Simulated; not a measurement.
## Run report: C₂H₂, single-point calculation

- system: C₂H₂
- method: RKS wB97M-V/def2-TZVPPD

The input adds 6 ghost centres (basis functions without nuclei or electrons, not drawn) at the places of a partner molecule, so the energy is that in the basis of the pair. The geometry: rigid move from PBE0-D4/def2-TZVP.

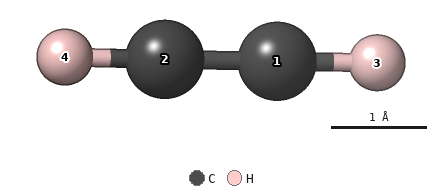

*The input geometry (ball-and-stick view, seen at a tilt; atoms are numbered from 1 in the order of the input).*

Bond lengths as drawn: C–C 1.20 Å and C–H 1.07 Å.

## Input
```yaml
crystal:
  periodic: [false, false, false]
  atoms:
    - {symbol: C, position_ang: [-0.273859, 0.693372, 4.479964]}
    - {symbol: C, position_ang: [0.447354, -0.261773, 4.532241]}
    - {symbol: H, position_ang: [-0.913217, 1.544601, 4.434607]}
    - {symbol: H, position_ang: [1.089203, -1.110577, 4.585639]}
basis:
  gaussian:
    orbitals: "def2-TZVPPD.json"
    ghost_atoms:
      - {symbol: C, position_ang: [-0.194633, -0.213440, -1.693299]}
      - {symbol: O, position_ang: [0.731336, 0.618442, -1.039063]}
      - {symbol: H, position_ang: [-0.078481, -0.050215, -2.765783]}
      - {symbol: H, position_ang: [-1.232835, 0.020701, -1.424250]}
      - {symbol: H, position_ang: [-0.018623, -1.278048, -1.491014]}
      - {symbol: H, position_ang: [0.628361, 0.494381, -0.089622]}
hamiltonian: {xc: {name: wB97M-V}}
```

Command:
```bash
dft run in.yaml --threads 4 --pin off --events-out ev --progress --plain --max-ram 9574MiB
```

## Log
```
Functional definition: wB97M-V
  name "wB97M-V"
  cite "Mardirossian & Head-Gordon, J. Chem. Phys. 144, 214110 (2016) doi:10.1063/1.4952647"
  cite "Becke, J. Chem. Phys. 107, 8554 (1997) doi:10.1063/1.475007"
  cite "Vydrov & Van Voorhis, J. Chem. Phys. 133, 244103 (2010) doi:10.1063/1.3521275"
  # Of w^i u^j: cxij and so on, Table III.
  parameter omega = 0.3/bohr
  parameter cx = 0.15
  parameter cx01 = 1.007
  parameter cx10 = 0.259
  parameter css00 = 0.443
  parameter css04 = -1.437
  parameter css10 = -4.535
  parameter css20 = -3.390
  parameter css43 = 4.278
  parameter cos00 = 1.000
  parameter cos10 = 1.358
  parameter cos20 = 2.924
  parameter cos21 = -8.812
  parameter cos60 = -1.390
  parameter cos61 = 9.142
  parameter b = 6.0
  parameter c = 0.01
  gx(w, u) = 1 - cx + cx01*u + cx10*w
  gss(w, u) = css00 + css04*u^4 + css10*w + css20*w^2 + css43*w^4*u^3
  gos(w, u) = cos00 + cos10*w + (cos20 + cos21*u)*w^2 + (cos60 + cos61*u)*w^6
  exchange = spin_sum(e_x_unif_sr(omega)*gx(b97_w, b97_u_x)) + cx*exact_x_sr(omega) + exact_x_lr(omega)
  correlation = spin_sum(e_c_pw_mod_same_spin*gss(b97_w, b97_u_same))
      + integral(e_c_pw_mod_opposite_spin*gos(b97_w_opposite, b97_u_opposite)) + vv10(b, c)
1012 factors; their error is unknown
347 factors; integrals over basis functions are off by at most 3.3e-5 eV
mean field evaluation 1: about -2101.8137 eV, gradient 3.2e1 eV
mean field evaluation 2: about -2103.2945 eV, gradient 1.9e1 eV
mean field evaluation 4: about -2104.1358 eV, gradient 6.2e-2 eV
mean field evaluation 8: about -2104.1328 eV, gradient 5.2e-3 eV
mean field -2104.13276759 eV, -77.3254529765 hartree, gradient 6.0e-5 eV, S^2 0.000000; 0 other end points of the search recorded, 0 dependent functions left out
reference -2104.13280878 eV, -77.3254544901 hartree; 7, 7 occupied and 246, 246 virtual orbitals, 1012 factors
Total energy: -2104.13280878 eV, -77.3254544901 hartree
```

## Results in brief

| quantity | value |
| --- | --- |
| outcome | converged |
| total energy | −2104.1328 eV |
| SCF solution under orbital rotations | stable |
| hardware | 4 threads of Arm Neoverse V1, 23 GiB of memory available, shared host |
| wall time | 3.6 s (CPU time 13 s) |
| peak memory | 0.5 GiB |
